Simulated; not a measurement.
# The self-interstitial K_i (8-fold void) in KBr (Fm-3m) at charge −1

How does the lattice of KBr (Fm-3m) respond to K_i (8-fold void) at charge −1, and which states lie at the filling edge? The model is a cell of 54 host atoms with 1 K put in.

Method: plane-wave PAW DFT, PBEsol and HSE06; relaxation and single points of a defect supercell at fixed charge in a uniform background.

## Step 1: Starting point

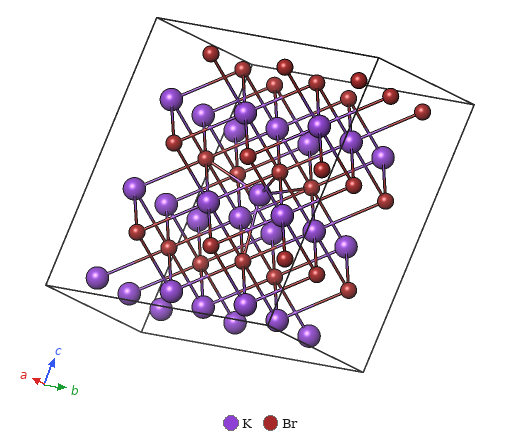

Start, viewed from a free direction; potassium purple, bromine red. Bonds to atoms that aren't drawn are left out.

The cell holds 55 atoms: 28 K and 27 Br. Cell: a = 13.895 Å, b = 13.895 Å, c = 13.895 Å, α = 60.0°, β = 60.0°, γ = 60.0°. It derives from KBr (space group Fm-3m). Nearest the centre at fractional (0.083, 0.750, 0.750): K55 at 0.00 Å, Br54 at 2.84 Å, K17 at 2.84 Å, K13 at 2.84 Å, Br12 at 2.84 Å, K5 at 2.84 Å, Br16 at 2.84 Å, K35 at 2.84 Å. The cell carries charge −1.

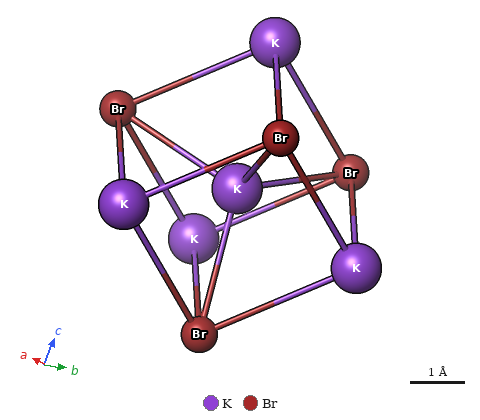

The atoms within 5 Å of the centre.

As a file:

```xyz
55
Lattice="0.0000 9.8249 9.8249 9.8249 0.0000 9.8249 9.8249 9.8249 0.0000" Properties=species:S:1:pos:R:3 pbc="T T T"
K     0.0000    0.0000    0.0000
Br    3.2750    3.2750    3.2750
K     3.2750    3.2750    0.0000
Br    6.5499    6.5499    3.2750
K     6.5499    6.5499    0.0000
Br    9.8249    9.8249    3.2750
K     3.2750    0.0000    3.2750
Br    6.5499    3.2750    6.5499
K     6.5499    3.2750    3.2750
Br    9.8249    6.5499    6.5499
K     9.8249    6.5499    3.2750
Br   13.0999    9.8249    6.5499
K     6.5499    0.0000    6.5499
Br    9.8249    3.2750    9.8249
K     9.8249    3.2750    6.5499
Br   13.0999    6.5499    9.8249
K    13.0999    6.5499    6.5499
Br   16.3748    9.8249    9.8249
K     0.0000    3.2750    3.2750
Br    3.2750    6.5499    6.5499
K     3.2750    6.5499    3.2750
Br    6.5499    9.8249    6.5499
K     6.5499    9.8249    3.2750
Br    9.8249   13.0999    6.5499
K     3.2750    3.2750    6.5499
Br    6.5499    6.5499    9.8249
K     6.5499    6.5499    6.5499
Br    9.8249    9.8249    9.8249
K     9.8249    9.8249    6.5499
Br   13.0999   13.0999    9.8249
K     6.5499    3.2750    9.8249
Br    9.8249    6.5499   13.0999
K     9.8249    6.5499    9.8249
Br   13.0999    9.8249   13.0999
K    13.0999    9.8249    9.8249
Br   16.3748   13.0999   13.0999
K     0.0000    6.5499    6.5499
Br    3.2750    9.8249    9.8249
K     3.2750    9.8249    6.5499
Br    6.5499   13.0999    9.8249
K     6.5499   13.0999    6.5499
Br    9.8249   16.3748    9.8249
K     3.2750    6.5499    9.8249
Br    6.5499    9.8249   13.0999
K     6.5499    9.8249    9.8249
Br    9.8249   13.0999   13.0999
K     9.8249   13.0999    9.8249
Br   13.0999   16.3748   13.0999
K     6.5499    6.5499   13.0999
Br    9.8249    9.8249   16.3748
K     9.8249    9.8249   13.0999
Br   13.0999   13.0999   16.3748
K    13.0999   13.0999   13.0999
Br   16.3748   16.3748   16.3748
K    14.7373    8.1874    8.1874
```

The host's dielectric constants go in as inputs: 2.62 for the electrons alone, 5.31 with the ions, from a response run on this crystal (DFPT, PBEsol) at that run's own cell.

The cell's shortest repeat is 13.9 Å.

## Step 2: Relaxation, PBEsol

Random displacements of about 0.05 Å break the site symmetry at the start, so that the relaxation can reach a distorted minimum if there is one. Forces are taken at one point at (¼, ¼, ¼). The cell holds 1 electron more than the neutral one, with a uniform background that keeps it neutral on the whole.

Contents of qm1.relax/input.yaml:

```yaml
crystal:
  lattice:
    - [0.0, 3.27496591, 3.27496591]
    - [3.27496591, 0.0, 3.27496591]
    - [3.27496591, 3.27496591, 0.0]
  atoms:
    - { symbol: K, position: [0.0, 0.0, 0.0] }
    - { symbol: Br, position: [0.5, 0.5, 0.5] }
  supercell: [3, 3, 3]
  defects: [{ interstitial: { symbol: K, position: [0.083333, 0.75, 0.75] } }]
total_charge: -1
basis:
  ecutwfc: 420
  xc_grid: 2
hamiltonian:
  xc: pbesol
  pseudopotentials: { kind: paw, paw: { folder: soft_1 }, xc_functional: pbe }
kpoints:
  mp_grid: { grid: [1, 1, 1], shift: [0.25, 0.25, 0.25] }
scf:
  occupations: { method: fixed }
  max_iter: 60
output:
  forces: true
  charged_corrections:
    epsilon: 2.62
    static_epsilon: 5.31
    defect_position: [0.083333, 0.75, 0.75]
relax:
  f_tol: 0.02
  max_steps: 60
  random_displacement: { amplitude: 0.05, seed: 921 }
checkpoint:
  write: "../qm1.relax.run"
  compress: false
  write_wavefunctions: true
  write_every: 100000
```

Started as:

```bash
$ dft run input.yaml --threads 4 --pin off --max-ram 14131MiB --backend cpu --events-out ev --progress --plain --runs-dir out
```

Numbers of over 12 decimals in the logs are rounded to 6 here.

Output:

```text
[... repeated set-up lines and file paths are left out, and long positions are rounded to six places ...]
Engine: dft, aarch64-unknown-linux-gnu
Pseudopotentials: kind: paw
Pseudopotential: K, paw, valence charge 9, recommended cutoff 420 eV (normal), soft_1/K.paw
Pseudopotential: Br, paw, valence charge 7, recommended cutoff 420 eV (normal), soft_1/Br.paw
Functional definition: PBEsol
  exchange = pbesol_x
  correlation = pbesol_c
Crystal: 55 atoms, lattice volume = 1896.768 Å³
Basis set: ecut = 420 eV, 37117 PW (Γ), exchange–correlation on 192×192×192 points (8 copies of the dense FFT grid, shifted against one another)
Bands: 276, of which v1, the nominal top of the filled ones, is band 221 counted from 1 (220 counted from 0)
Symmetry: 1 space group operations
k-points: 1
Non-local potential: K, projectors of the file, l = 0: 3, l = 1: 2, l = 2: 2
Non-local potential: Br, projectors of the file, l = 0: 2, l = 1: 2, l = 2: 2
PAW form: soft (Blöchl's): semilocal exchange-correlation on the pseudo side does not see the compensation charge
PAW frozen core: K, regenerated for the run's functional, and the local potential with it (the file was generated under x = pbe(κ = 0.804, μ = 0.219515), c = pbe(β = 0.066725))
PAW frozen core: Br, regenerated for the run's functional, and the local potential with it (the file was generated under x = pbe(κ = 0.804, μ = 0.219515), c = pbe(β = 0.066725))
PAW one-centre angular grid: K, 110 points (default); XC on 64 Gauss nodes
PAW one-centre angular grid: Br, 110 points (default); XC on 64 Gauss nodes
Initial density: superposition of atomic densities (chi_scale 0.1, normalization cell, long waves kept (reshape's long-wave potential 0.21 eV rms))
Initial wavefunctions: pseudopotential atomic-orbital guess
Functional: x = pbesol(κ = 0.804, μ = 0.123457), c = pbesol(β = 0.046)
SCF iter   1: F=—  HF=-116439.386901 eV  |F-HF|=—  |Δ(HF+E_count)|=         —  Δρ=3.79e-2  dr2=6.50e1  ethr=3.10e-3  ⟨swp⟩=7.0  Hψ=823  notcnv=0  defer=53
preconditioner: auto → Resta (q_TF=auto, 2.140 Å⁻¹)  ε∞=3.8  [insulator: Δε(μ)=0.014 eV  Ē_g=6.513 eV  n_scr=330 (ndim 8)  ℏωp=10.9 eV  f_vac=0.000  ε∞_Penn≈3.8]
SCF iter   2: F=—  HF=-116422.037302 eV  |F-HF|=—  |Δ(HF+E_count)|=    1.73e1  Δρ=1.25e-2  dr2=6.63e0  ethr=3.10e-3  ⟨swp⟩=7.0  Hψ=838  notcnv=0  defer=52
SCF iter   3: F=—  HF=-116419.424729 eV  |F-HF|=—  |Δ(HF+E_count)|=    2.61e0  Δρ=5.41e-3  dr2=1.01e0  ethr=1.50e-3  ⟨swp⟩=4.0  Hψ=452  notcnv=0  defer=52
SCF iter   4: F=—  HF=-116419.140911 eV  |F-HF|=—  |Δ(HF+E_count)|=   2.84e-1  Δρ=1.89e-3  dr2=1.12e-1  ethr=2.29e-4  ⟨swp⟩=4.0  Hψ=452  notcnv=0  defer=53
SCF iter   5: F=—  HF=-116419.165857 eV  |F-HF|=—  |Δ(HF+E_count)|=   2.49e-2  Δρ=3.84e-4  dr2=4.16e-3  ethr=2.53e-5  ⟨swp⟩=6.0  Hψ=450  notcnv=0  defer=53
SCF iter   6: F=—  HF=-116419.170886 eV  |F-HF|=—  |Δ(HF+E_count)|=   5.03e-3  Δρ=1.03e-4  dr2=2.40e-4  ethr=9.42e-7  ⟨swp⟩=3.0  Hψ=442  notcnv=0  defer=53
SCF iter   7: F=—  HF=-116419.171261 eV  |F-HF|=—  |Δ(HF+E_count)|=   3.75e-4  Δρ=2.95e-5  dr2=1.83e-5  ethr=5.43e-8  ⟨swp⟩=2.0  Hψ=447  notcnv=0  defer=53
SCF iter   8: F=-116419.171291 eV  HF=-116419.171291 eV  |F-HF|=6.87e-7  |Δ(HF+E_count)|=   2.95e-5  Δρ=7.28e-6  dr2=1.17e-6  ethr=2.26e-9  ⟨swp⟩=6.0  Hψ=917  notcnv=0
SCF 1 converged in 8 iterations: F = -116419.171291 eV  dr2 = 1.17e-6
  greatest PAW one-centre occupation: 0.987 electrons in one spin orbital (limit 2), on the K atom at site 54 (counted from 0), in its partial waves of l = 0
relax step   1: F+E_penalty+E_count = -116419.17129122 eV  Δ(F+E_penalty+E_count) = +0.000e0 eV  max|allowed force component| = 8.125e-1 eV/Å  Δτ_max = 0.0000 Å  (8 SCF iters, dr2 threshold 1.00e-5 eV, accepted)
[... the SCF cycles and remarks between the steps are left out from here to the last step ...]
relax step   2: F+E_penalty+E_count = -116419.99643597 eV  Δ(F+E_penalty+E_count) = -8.251e-1 eV  max|allowed force component| = 3.740e-1 eV/Å  Δτ_max = 0.1968 Å  (5 SCF iters, dr2 threshold 4.13e-5 eV, accepted)
relax step   3: F+E_penalty+E_count = -116420.31368116 eV  Δ(F+E_penalty+E_count) = -3.172e-1 eV  max|allowed force component| = 9.222e-2 eV/Å  Δτ_max = 0.1948 Å  (5 SCF iters, dr2 threshold 8.74e-6 eV, accepted)
relax step   4: F+E_penalty+E_count = -116420.35267729 eV  Δ(F+E_penalty+E_count) = -3.900e-2 eV  max|allowed force component| = 1.484e-2 eV/Å  Δτ_max = 0.0869 Å  (6 SCF iters, dr2 threshold 5.32e-7 eV, accepted)
iter 1 solved again at ethr=2.86e-11 eV; its pass at ethr=3.10e-3 eV (dr2=1.26e-7 eV) is discarded
SCF iter   1: F=—  HF=-116420.352691 eV  |F-HF|=—  |Δ(HF+E_count)|=         —  Δρ=1.90e-6  dr2=1.27e-7  ethr=2.86e-11  ⟨swp⟩=1.0  Hψ=673  notcnv=0  defer=51
SCF iter   2: F=-116420.352677 eV  HF=-116420.352677 eV  |F-HF|=2.18e-8  |Δ(HF+E_count)|=   1.36e-5  Δρ=9.90e-7  dr2=3.93e-8  ethr=2.26e-11  ⟨swp⟩=2.0  Hψ=730  notcnv=0
SCF 5 converged in 2 iterations: F = -116420.352677 eV  dr2 = 3.93e-8
relax step   5: F+E_penalty+E_count = -116420.35267733 eV  Δ(F+E_penalty+E_count) = -3.986e-8 eV  max|allowed force component| = 1.486e-2 eV/Å  Δτ_max = 0.0000 Å  (2 SCF iters, accepted)
NSCF: frozen V_eff on 1 k-points
the band table was solved once a step of the walk had ended and its energy, with any forces and stress, was formed, with the checks that follow a solve (1370 applications of the Hamiltonian). They found nothing against the state; [...]
SCF converged after 2 iterations
Free energy (F): -116420.352677 eV
Harris-Foulkes:  -116420.352677 eV  (|F-HF|=2.18e-8)
Internal energy: -116420.352677 eV  (E = F + TS)
E sigma→0 (E₀):  -116420.352677 eV
Fermi energy:    5.681998 eV
--- Per-component energies (eV) ---
  E_band       = -3599.279667
  E_kinetic    = 10717.326217
  E_local      = -22357.584980  (includes V_loc(G=0)·N_el)
  E_nonlocal   = 1787.951793
  E_hartree    = 7406.021608
  E_xc         = -9034.252509
  E_vxc        = -7575.790072  (∫ρ·V_xc dr)
  E_paw        = -82600.110220  (= ΣΔE_a)
  E_vpaw       = -983.227269  (= ΣTr[D̂ρ^β])
  E_aug_tail   = -0.000153  (compensation charges beyond the density's cutoff)
  E_ewald      = -22345.216536
  E_core_change = 5.512102  (= ΣΔE_core)
  E_smearing   = -0.000000  (= −TS)
  E_closure    = 0.000000  (closes the sum)
  E_deformation_potential = -9.814067  (in the stress; not in F)
  Σ components = -116420.352677   (vs F -116420.352677, Δ=0.00e0)
--- Forces (eV/Å), atoms counted from 1 ---
  atom   1  K      0.00155500     0.00038184     0.00028850
  atom   2  Br    -0.00001482     0.00008004    -0.00111282
  [... 2 atoms left out ...]
  atom   5  K      0.01380269    -0.01323857     0.01135397
  [... 6 atoms left out ...]
  atom  12  Br     0.00956652    -0.00913829     0.01119373
  atom  13  K      0.01167039     0.01371899    -0.00942957
  [... 2 atoms left out ...]
  atom  16  Br     0.00581942     0.00786422    -0.01021281
  atom  17  K     -0.00801778    -0.01058573    -0.01074775
  atom  18  Br    -0.00766731    -0.00668287    -0.01206823
  [... 16 atoms left out ...]
  atom  35  K     -0.01485667     0.01175381     0.00962553
  [... 5 atoms left out ...]
  atom  41  K      0.00132220    -0.00154064    -0.00048448
  [... 12 atoms left out ...]
  atom  54  Br    -0.01160230     0.00499093     0.00896709
  atom  55  K      0.00169476     0.00273058     0.00252582
  max |Σ_I F_I| component: 8.60e-6 eV/Å
--- Charged-cell corrections in eV (Makov–Payne, q = -1.000 e, ε = 5.310) ---
  F (periodic)     = -116420.352677  (uncorrected; the corrections below are reported, never added to it)
  E_corr1          = +0.316370  (monopole, q²α_M/2εL)
  F Makov-Payne    = -116420.036307  (F + E_corr1; no measured alignment; for a localised charge, not one spread in a band: unchecked)
  no potential alignment in this run, which stands beside a crystal: run the host's input off dft write-host-input, and read the two finished runs by dft place-levels (neither reads a slab, a wire or a sheet, whose cell leaves a vacuum)
--- Band table (eV) ---
  k-point 0: bands = ["-27.0587", "-26.7076", "-26.6992", "-26.6959", [... 268 left out ...] "9.0458", "9.0498", "9.1416", "9.2493"]
--- Relaxed structure (5 steps of the walk, 5 accepted, 0 SCFs on fresh bases) ---
  F+E_penalty+E_count = -116420.35267733 eV   max|allowed force component| = 1.486e-2 eV/Å
  atoms:
    - { symbol: K, position: [-0.001497, 0.002325, 0.002336] }
    - { symbol: Br, position: [0.166445, 0.166899, 0.166571] }
    [... 2 atoms left out ...]
    - { symbol: K, position: [-0.012572, 0.039178, 0.653083] }
    [... 6 atoms left out ...]
    - { symbol: Br, position: [0.170297, 0.487375, 0.837223] }
    - { symbol: K, position: [-0.014084, 0.653186, 0.039741] }
    [... 2 atoms left out ...]
    - { symbol: Br, position: [0.170658, 0.837451, 0.488025] }
    - { symbol: K, position: [-0.012833, 0.652922, 0.652998] }
    - { symbol: Br, position: [0.171048, 0.837744, 0.836026] }
    [... 16 atoms left out ...]
    - { symbol: K, position: [0.372988, 0.654126, 0.653109] }
    [... 5 atoms left out ...]
    - { symbol: K, position: [0.663270, 0.002369, 0.664977] }
    [... 12 atoms left out ...]
    - { symbol: Br, position: [0.821246, 0.836796, 0.837898] }
    - { symbol: K, position: [0.083260, 0.749345, 0.750158] }
```

The job ended after 93 s (4 threads of Arm Neoverse V2, shared host; peak memory 2.9 GiB).

The steps of the relaxation:

```csv
step,energy less that of the first step (eV),largest force component (eV/Å)
1,0.0000,0.8125
2,-0.8251,0.3740
3,-1.1424,0.0922
4,-1.1814,0.0148
5,-1.1814,0.0149
```

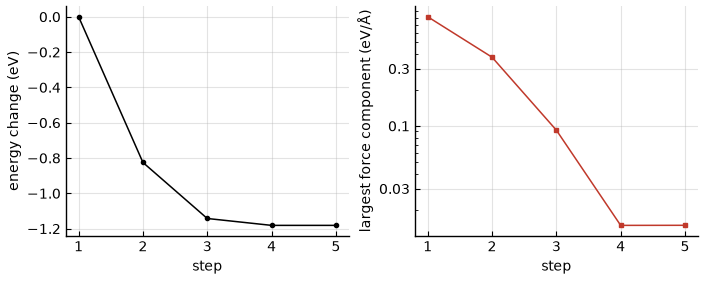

Energy and largest force along the relaxation.

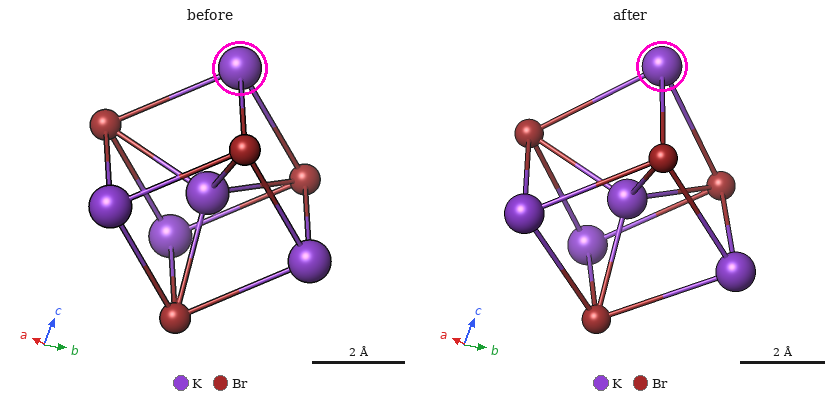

Before and after: the atoms that start within 5 Å of the centre. K13, which moves most, is ringed if it is among them.

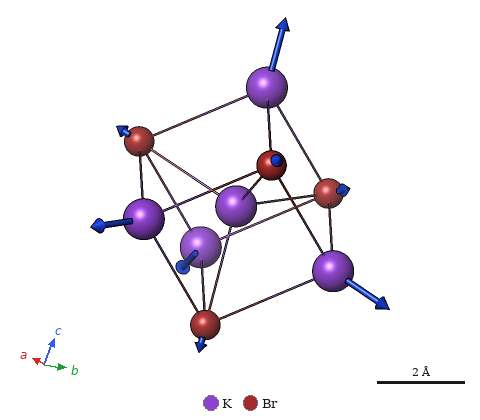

Displacements in the relaxation from the typed sites near the centre, exaggerated, the mean shift taken out; the longest in the cell stands for 0.45 Å.

The atoms that moved most (Å, from the sites as typed, ahead of the random displacement, the mean shift of all atoms taken out):

```csv
atom,dx,dy,dz,length
K13,0.262,0.254,-0.270,0.454
K17,-0.265,-0.258,-0.260,0.452
K35,-0.252,0.259,0.268,0.450
K5,0.255,-0.255,0.263,0.446
Br12,-0.082,0.076,-0.087,0.142
Br54,0.083,-0.072,-0.084,0.138
Br18,0.074,0.072,0.088,0.135
Br16,-0.073,-0.076,0.081,0.133
```

The largest force component ends at 0.0149 eV/Å, within the tolerance of 0.02 eV/Å. The energy fell by 1.18 eV, counted from the randomly displaced start.

Neighbours of K55 at the end:

```csv
atom,distance (Å)
Br12,2.972
Br54,2.973
Br18,2.973
Br16,2.974
K13,3.285
K17,3.286
K35,3.287
K5,3.288
```

(Part 1 of 2 ends here.)

[Logs are printed without paths, hosts, clocks, repeated set-up lines and the standing remarks that a program may print on its own settings, such as how far it seeks lower states.]

[Hosts, paths, dates, database ids (printed as entryN), source tags and the programs' standing remarks are cut or masked in the printed files.]

[A defect's name tells the site on which it was built; relaxed atoms can leave that site.]

[For some hosts the program warned that the k-mesh of the response run may be too coarse for force constants and the static dielectric constant; such warnings are not shown here.]
